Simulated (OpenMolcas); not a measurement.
## Run report: Ti²⁺, multiconfigurational calculation

- system: Ti²⁺, among 4 point charges of −1.5 e at 2.09 Å, tetrahedron (Td), whose field is part of the energies.
- method: state-averaged CASSCF, active space 2 electrons in the shell 3d, basis ANO-RCC-VTZP, DKH2 scalar Hamiltonian, spin-orbit coupling by RASSI with atomic mean-field integrals (OpenMolcas)

### Input file
```
&GATEWAY
Coord
1

Ti 0.0 0.0 0.0
Basis=ANO-RCC-VTZP
Group=NoSym
NoMove
AngMom=0.0 0.0 0.0
AMFI
XField
4 Angstrom 0
1.206662 1.206662 1.206662 -1.500000
1.206662 -1.206662 -1.206662 -1.500000
-1.206662 1.206662 -1.206662 -1.500000
-1.206662 -1.206662 1.206662 -1.500000
&SEWARD
&RASSCF
FileOrb=start.orb
Symmetry=1
Spin=3
nActEl=2 0 0
Inactive=9
Ras2=5
CIRoot=10 10 1
SDav=10
CIMx=300
Iter=120 100
PrWF=0.3
OrbListing=Nothing
MaxOrb=0
>>> COPY $Project.JobIph JOB001
&RASSCF
FileOrb=start.orb
Symmetry=1
Spin=1
nActEl=2 0 0
Inactive=9
Ras2=5
CIRoot=15 15 1
SDav=15
CIMx=300
Iter=120 100
PrWF=0.3
OrbListing=Nothing
MaxOrb=0
>>> COPY $Project.JobIph JOB002
&RASSI
NrOfJobIphs=2 10 15
1 2 3 4 5 6 7 8 9 10
1 2 3 4 5 6 7 8 9 10 11 12 13 14 15
IphNames
JOB001
JOB002
EJob
SpinOrbit
DIPRint=1.0
SOCoupling=1000.0
Subsets=2
Property=9
'ANGMOM' 1 'ANGMOM' 2 'ANGMOM' 3 'MLTPL  1' 1 'MLTPL  1' 2 'MLTPL  1' 3
'AMFI' 1 'AMFI' 2 'AMFI' 3
SOProperty=3
'ANGMOM' 1 'ANGMOM' 2 'ANGMOM' 3
```

The file start.orb holds starting orbitals from an earlier step. A driver script formed the levels outside the program, from RASSI's spin-orbit matrix and the active-space energies, averaged over the components of each term or state.

Run as:
```bash
OMP_NUM_THREADS=1 MOLCAS_MEM=1689 MOLCAS_PROJECT=a pymolcas a.inp > a.log  # once for each step of the input, in one work folder
```

### The program's output (extracts)
```
--- SEWARD ---
Basis set label: TI.ANO-RCC...6S5P3D2F1G.

      Electronic valence basis set:
      ------------------
      Associated Effective Charge  22.000000 au
      Associated Actual Charge     22.000000 au
      Nuclear Model: Point charge

      Shell  nPrim  nBasis  Cartesian Spherical Contaminant
         s      21       6        X
         p      15       5        X
         d      10       3                 X
         f       6       2                 X
         g       4       1                 X
                  Relativistic Douglas-Kroll-Hess integrals:
                    - DKH order of Hamiltonian: 2
                    - DKH order of Properties : 0
                  Atomic mean-field integrals
--- RASSCF ---
Wave function specifications:
      -----------------------------

      Number of closed shell electrons          18
      Number of electrons in active shells       2
      Max number of holes in RAS1 space          0
      Max nr of electrons in RAS3 space          0
      Number of inactive orbitals                9
      Number of active orbitals                  5
      Number of secondary orbitals              45
      Spin quantum number                      1.0
      State symmetry                             1
Orbital specifications:
      -----------------------

      Symmetry species                           1
                                                 a
      Frozen orbitals                            0
      Inactive orbitals                          9
      Active orbitals                            5
      RAS1 orbitals                              0
      RAS2 orbitals                              5
      RAS3 orbitals                              0
      Secondary orbitals                        45
      Deleted orbitals                           0
      Number of basis functions                 59
      Number of CSFs                            10
      Number of root(s) required                10
      Iter CI   SX   CI       RASSCF       Energy    max ROT     max BLB   max BLB  Level Ln srch  Step   QN
          iter iter root      energy       change     param      element    value   shift minimum  type update
 Nr of preliminary CI iterations:   1
        1   1   13    0  -855.06834956    0.00E+00  -6.65E-02    9  23 1 -5.15E-02*  0.54   0.00    SX    NO
        2   1   12    0  -855.08881646   -2.05E-02*  3.91E-02    9  23 1  2.67E-02*  0.58   0.00    SX    NO
        3   1   11    0  -855.09171546   -2.90E-03* -2.21E-02   10  20 1  5.92E-03*  0.57   0.00    SX    NO
        4   1   11    0  -855.09242397   -7.09E-04* -1.32E-02   10  20 1  3.43E-03*  0.57   0.00    SX    NO
        5   1   10    0  -855.09265190   -2.28E-04* -1.81E-02   10  20 1  2.05E-03*  0.57   2.46    LS   YES
        6   1   10    0  -855.09277592   -1.24E-04*  2.67E-03    9  23 1 -2.38E-03*  0.57   1.07    QN   YES
        7   1   10    0  -855.09279067   -1.48E-05*  1.99E-03    9  23 1 -6.65E-04*  0.57   1.75    LS   YES
        8   1   10    0  -855.09279400   -3.33E-06* -7.90E-04    6  17 1 -6.68E-04*  0.57   1.01    QN   YES
        9   1    9    0  -855.09279534   -1.34E-06*  1.11E-04    9  20 1  9.92E-05   0.57   1.09    QN   YES
       10   1    7    0  -855.09279540   -5.85E-08*  3.15E-05    9  20 1  2.67E-05   0.57   1.22    QN   YES
       11   1    6    0  -855.09279540   -4.80E-09   1.07E-05    9  10 1 -5.15E-06   0.57   1.12    QN   YES
      Convergence after 11 iterations
       12   1    6    0  -855.09279540   -1.71E-10   1.07E-05    9  10 1 -1.71E-06   0.57   1.12    QN   YES
      Natural orbitals and occupation numbers for root  1
      sym 1:   1.000000  -0.000000  -0.000000  -0.000000   1.000000
      Natural orbitals and occupation numbers for root  2
      sym 1:   0.263261   0.000000   0.736739   0.736739   0.263261
      Natural orbitals and occupation numbers for root  3
      sym 1:  -0.000000   0.909661   0.090339   0.090339   0.909661
::    RASSCF root number  1 Total energy:   -855.12018947
::    RASSCF root number  2 Total energy:   -855.11133120
::    RASSCF root number  3 Total energy:   -855.11133120
::    RASSCF root number  4 Total energy:   -855.11133120
::    RASSCF root number  5 Total energy:   -855.10503560
::    RASSCF root number  6 Total energy:   -855.10503560
::    RASSCF root number  7 Total energy:   -855.10503560
::    RASSCF root number  8 Total energy:   -855.05288806
::    RASSCF root number  9 Total energy:   -855.05288806
::    RASSCF root number 10 Total energy:   -855.05288806
--- RASSCF ---
Wave function specifications:
      -----------------------------

      Number of closed shell electrons          18
      Number of electrons in active shells       2
      Max number of holes in RAS1 space          0
      Max nr of electrons in RAS3 space          0
      Number of inactive orbitals                9
      Number of active orbitals                  5
      Number of secondary orbitals              45
      Spin quantum number                      0.0
      State symmetry                             1
Orbital specifications:
      -----------------------

      Symmetry species                           1
                                                 a
      Frozen orbitals                            0
      Inactive orbitals                          9
      Active orbitals                            5
      RAS1 orbitals                              0
      RAS2 orbitals                              5
      RAS3 orbitals                              0
      Secondary orbitals                        45
      Deleted orbitals                           0
      Number of basis functions                 59
      Number of CSFs                            15
      Number of root(s) required                15
      Iter CI   SX   CI       RASSCF       Energy    max ROT     max BLB   max BLB  Level Ln srch  Step   QN
          iter iter root      energy       change     param      element    value   shift minimum  type update
 Nr of preliminary CI iterations:   1
        1   1   11    0  -855.03709294    0.00E+00  -1.84E-02   14  31 1 -7.00E-03*  0.57   0.00    SX    NO
        2   1   11    0  -855.03802995   -9.37E-04*  6.61E-03    7  23 1 -8.36E-03*  0.56   0.00    SX    NO
        3   1   11    0  -855.03827013   -2.40E-04*  4.85E-03    7  23 1 -2.94E-03*  0.55   0.00    SX    NO
        4   1   10    0  -855.03834913   -7.90E-05*  3.33E-03    7  23 1 -1.88E-03*  0.55   0.00    SX    NO
        5   1   10    0  -855.03837838   -2.92E-05*  4.87E-03    7  23 1 -1.01E-03*  0.55   2.50    LS   YES
        6   1    9    0  -855.03839666   -1.83E-05*  1.30E-03    7  23 1  2.47E-04*  0.55   1.12    QN   YES
        7   1    8    0  -855.03839816   -1.51E-06*  9.18E-04   14  31 1  1.36E-04*  0.55   1.71    LS   YES
        8   1    9    0  -855.03839848   -3.13E-07*  4.26E-04   14  31 1  1.10E-04*  0.55   1.00    QN   YES
        9   1    7    0  -855.03839868   -2.00E-07*  1.22E-04    7  20 1 -4.01E-05   0.55   1.26    QN   YES
       10   1    6    0  -855.03839869   -1.09E-08* -7.66E-06    6  17 1  8.53E-06   0.55   1.02    QN   YES
       11   1    5    0  -855.03839869   -1.89E-10   5.07E-06   13  30 1 -1.18E-06   0.55   1.48    QN   YES
      Convergence after 11 iterations
       12   1    5    0  -855.03839869   -3.65E-11   5.07E-06    7  26 1 -4.66E-07   0.55   1.48    QN   YES
      Natural orbitals and occupation numbers for root  1
      sym 1:   0.225577   0.226407   0.000001   0.774008   0.774008
      Natural orbitals and occupation numbers for root  2
      sym 1:   0.075746   0.074916   0.301322   0.774008   0.774008
      Natural orbitals and occupation numbers for root  3
      sym 1:   0.154283   0.290922   0.630037   0.556008   0.368750
::    RASSCF root number  1 Total energy:   -855.06793296
::    RASSCF root number  2 Total energy:   -855.06793296
::    RASSCF root number  3 Total energy:   -855.06006072
::    RASSCF root number  4 Total energy:   -855.06006072
::    RASSCF root number  5 Total energy:   -855.06006072
::    RASSCF root number  6 Total energy:   -855.03952927
::    RASSCF root number  7 Total energy:   -855.03908653
::    RASSCF root number  8 Total energy:   -855.03908653
::    RASSCF root number  9 Total energy:   -855.03908653
::    RASSCF root number 10 Total energy:   -855.03746679
::    RASSCF root number 11 Total energy:   -855.03746679
::    RASSCF root number 12 Total energy:   -855.03214915
::    RASSCF root number 13 Total energy:   -855.03214915
::    RASSCF root number 14 Total energy:   -855.03214915
::    RASSCF root number 15 Total energy:   -854.93176238
--- RASSI ---
SPIN-FREE ENERGIES:
  (Shifted by EMIN (a.u.) =       -855.1201894665)

 SF State       Relative EMIN(au)   Rel lowest level(eV)    D:o, cm**(-1)      L_eff

     1             0.0000000000        0.0000000000              0.0000         3.0
     2             0.0088582634        0.2410456280           1944.1641         2.9
     3             0.0088582634        0.2410456280           1944.1641         2.9
     4             0.0088582634        0.2410456280           1944.1641         2.9
     5             0.0151538704        0.4123578209           3325.8901         2.9
     6             0.0151538704        0.4123578209           3325.8901         2.9
     7             0.0151538704        0.4123578209           3325.8901         2.9
    11             0.0522565042        1.4219719194          11468.9770         2.0
    12             0.0522565042        1.4219719194          11468.9770         2.0
    13             0.0601287511        1.6361866712          13196.7355         2.0
    14             0.0601287511        1.6361866712          13196.7355         2.0
    15             0.0601287511        1.6361866712          13196.7355         2.0
    10             0.0673014106        1.8313646778          14770.9523         1.0
     8             0.0673014106        1.8313646778          14770.9523         1.0
     9             0.0673014106        1.8313646778          14770.9523         1.0
    16             0.0806602000        2.1948758580          17702.8677         3.9
    17             0.0811029351        2.2069232924          17800.0368         3.9
    18             0.0811029351        2.2069232924          17800.0368         3.9
    19             0.0811029351        2.2069232924          17800.0368         3.9
    20             0.0827226790        2.2509987707          18155.5295         3.8
    21             0.0827226790        2.2509987707          18155.5295         3.8
    22             0.0880403211        2.3956991822          19322.6170         3.7
    23             0.0880403211        2.3956991822          19322.6170         3.7
    24             0.0880403211        2.3956991822          19322.6170         3.7
    25             0.1884270848        5.1273621849          41354.9650         0.1
     Dipole printing threshold changed to   1.00000000E+00

++ Dipole transition strengths (spin-free states):
   -----------------------------------------------
     for osc. strength at least  1.00000000E+00

  ( Max oscillator strength is only    5.4005198898304915E-004 )
--
Eigenvalues of complex Hamiltonian:
   -----------------------------------
  (Shifted by EMIN (a.u.) =       -855.1201894665)

 SO State       Relative EMIN(au)   Rel lowest level(eV)    D:o, cm**(-1)     J-value

     1            -0.0000726809        0.0000000000              0.0000         2.5
     2            -0.0000726809        0.0000000000              0.0000         2.4
     3            -0.0000726809        0.0000000000              0.0000         2.5
     4             0.0086099939        0.2362676173           1905.6268         2.3
     5             0.0087504403        0.2400893591           1936.4513         2.5
     6             0.0087504403        0.2400893591           1936.4513         2.5
     7             0.0087504403        0.2400893591           1936.4513         2.5
     8             0.0088356870        0.2424090412           1955.1608         2.5
     9             0.0088356870        0.2424090412           1955.1608         2.4
    10             0.0089408904        0.2452717719           1978.2503         2.6
    11             0.0089408904        0.2452717719           1978.2503         2.6
    12             0.0089408904        0.2452717719           1978.2503         2.6
    13             0.0148027989        0.4047824263           3264.7904         2.3
    14             0.0148027989        0.4047824263           3264.7904         2.3
    15             0.0148027989        0.4047824263           3264.7904         2.3
    16             0.0148875327        0.4070881515           3283.3874         2.4
    17             0.0148875327        0.4070881515           3283.3874         2.5
    18             0.0155834671        0.4260254905           3436.1273         3.2
    19             0.0155834671        0.4260254905           3436.1273         2.0
    20             0.0155834671        0.4260254905           3436.1273         3.2
    21             0.0159338106        0.4355588225           3513.0188         3.1
    22             0.0522385284        1.4234605226          11480.9834         1.4
    23             0.0522385284        1.4234605226          11480.9834         1.8
    24             0.0600659131        1.6364545106          13198.8958         1.4
    25             0.0600659131        1.6364545106          13198.8958         1.7
    26             0.0600659131        1.6364545106          13198.8958         1.6
    27             0.0667521091        1.8183951716          14666.3462         0.0
    28             0.0670335466        1.8260534771          14728.1146         0.6
    29             0.0670335466        1.8260534771          14728.1146         0.6
    30             0.0670335466        1.8260534771          14728.1146         1.0
    31             0.0676026041        1.8415383200          14853.0082         2.0
    32             0.0676026041        1.8415383200          14853.0082         1.0
    33             0.0676427734        1.8426313812          14861.8244         1.8
    34             0.0676427734        1.8426313812          14861.8244         1.8
    35             0.0676427734        1.8426313812          14861.8244         1.0
    36             0.0806645489        2.1969719452          17719.7738         3.1
    37             0.0811068449        2.2090074338          17816.8465         3.6
    38             0.0811068449        2.2090074338          17816.8465         3.6
    39             0.0811068449        2.2090074338          17816.8465         1.7
    40             0.0827283754        2.2531315248          18172.7313         3.3
    41             0.0827283754        2.2531315248          18172.7313         2.6
Weights of the five most important spin-orbit-free states for each spin-orbit state.

 SO State  Total energy (au)           Spin-free states, spin, and weights
 -------------------------------------------------------------------------------------------------------
    1        -0.000073       1 1.0  0.9922    3 1.0  0.0029    4 1.0  0.0028    2 1.0  0.0020   15 0.0  0.0000
    2        -0.000073       1 1.0  0.9922    2 1.0  0.0038    4 1.0  0.0021    3 1.0  0.0018   14 0.0  0.0001
    3        -0.000073       1 1.0  0.9922    3 1.0  0.0030    4 1.0  0.0028    2 1.0  0.0018   15 0.0  0.0000
    4         0.008610       3 1.0  0.3333    4 1.0  0.3333    2 1.0  0.3333    6 1.0  0.0000    5 1.0  0.0000
    5         0.008750       4 1.0  0.4895    3 1.0  0.3028    2 1.0  0.1925    1 1.0  0.0077    6 1.0  0.0027
    6         0.008750       4 1.0  0.4785    2 1.0  0.3051    3 1.0  0.2012    1 1.0  0.0077    7 1.0  0.0032
    7         0.008750       2 1.0  0.4872    3 1.0  0.4808    4 1.0  0.0168    1 1.0  0.0077    5 1.0  0.0035
    8         0.008836       4 1.0  0.4981    2 1.0  0.2654    3 1.0  0.2135    7 1.0  0.0114    5 1.0  0.0108
    9         0.008836       3 1.0  0.4378    2 1.0  0.3860    4 1.0  0.1532    6 1.0  0.0146    5 1.0  0.0044
   10         0.008941       4 1.0  0.4975    2 1.0  0.2990    3 1.0  0.1975    6 1.0  0.0025    7 1.0  0.0023
   11         0.008941       4 1.0  0.4944    3 1.0  0.2902    2 1.0  0.2093    7 1.0  0.0021    6 1.0  0.0021
   12         0.008941       3 1.0  0.5062    2 1.0  0.4857    5 1.0  0.0030    4 1.0  0.0020    7 1.0  0.0017
```

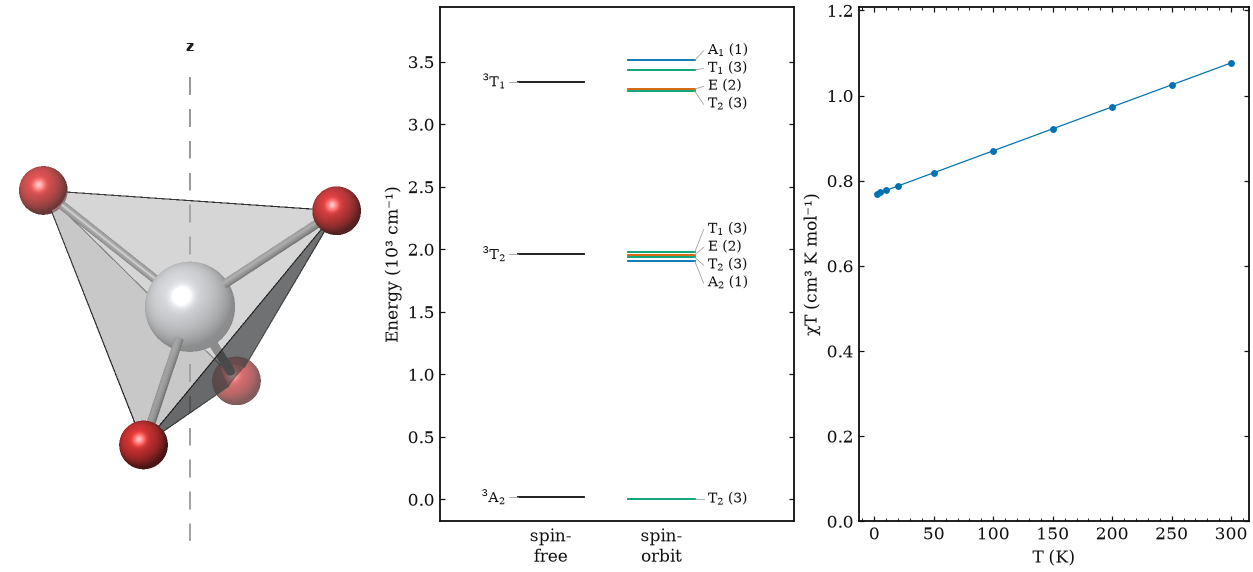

Fig. 1: Ti²⁺ (3d²) among 4 point charges of −1.5 e at 2.09 Å, arranged as: tetrahedron (Td), with its levels and susceptibility. Labels give the representation in O, Td, D4 or D3 as the site allows (double group for half-integer spin) where it could be assigned and, in brackets, the degeneracy; spin-free states, where drawn, share the zero of the spin-orbit levels. Powder susceptibility by Van Vleck's formula. The ground level is T₂, 3-fold degenerate, 100 % from states of spin multiplicity 3. The next level lies at 1,910 cm⁻¹ (A₂). The lowest spin-free state is ³A₂, from the free-ion F term; of the same spin there follow at 1,940 cm⁻¹ (³T₂) and 3,330 cm⁻¹ (³T₁) above it. χT is 0.769 cm³ K mol⁻¹ at 2 K and 1.08 at 300 K, an effective moment of 2.94 μB.

### Key numbers

- outcome: converged
- energy of the lowest spin-free term: −855.12019 hartree
- energy of the lowest spin-orbit level: −855.12026 hartree
- largest spread among components of a term: 0.0 cm⁻¹
- hardware: 1 thread of Arm Neoverse V2, 24 GiB of memory available, shared host
- wall time: 6 s

### Remarks

Without dynamic correlation the splittings between terms come out too large, often by 20 to 50 %. Caveats: point charges lack covalency, field too small at true ligand charges.
